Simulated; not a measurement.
# Electron bands of Ac₂O₃

Ac₂O₃, trigonal, space group P3̄m1 (No. 164), with a = 4.080 Å and c = 6.300 Å. The plot shows bands taken from a PBEsol calculation by the program (a plane-wave cutoff of 590 eV and 6 × 6 × 4 k-points). Dots are the computed points. Zero is the top of the valence band.

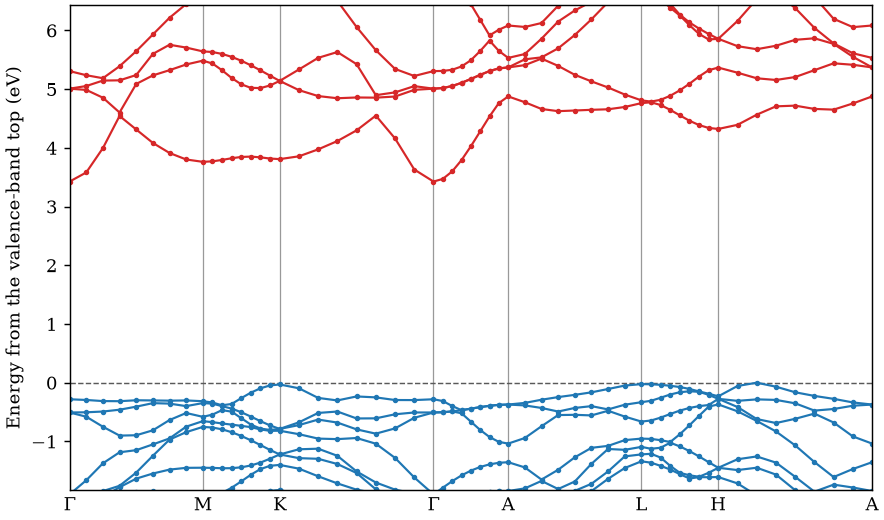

Along this path the valence-band top lies between H and A (about 25 % of the way from H) and the conduction-band bottom at Γ. That makes an indirect gap of 3.43 eV. Vertical transitions start at 3.71 eV, at Γ. PBEsol as a rule gives too small a gap, so the measured one is probably larger.

Run time: 14 s on 4 threads of Arm Neoverse V1, shared host (SCF, dense-mesh levels and bands, from a saved state, PBEsol, Ac2O3, 5 atoms, k-mesh 6×6×4, cutoff 590 eV, dense mesh 12×12×6). The earlier runs whose files it reads are not counted.
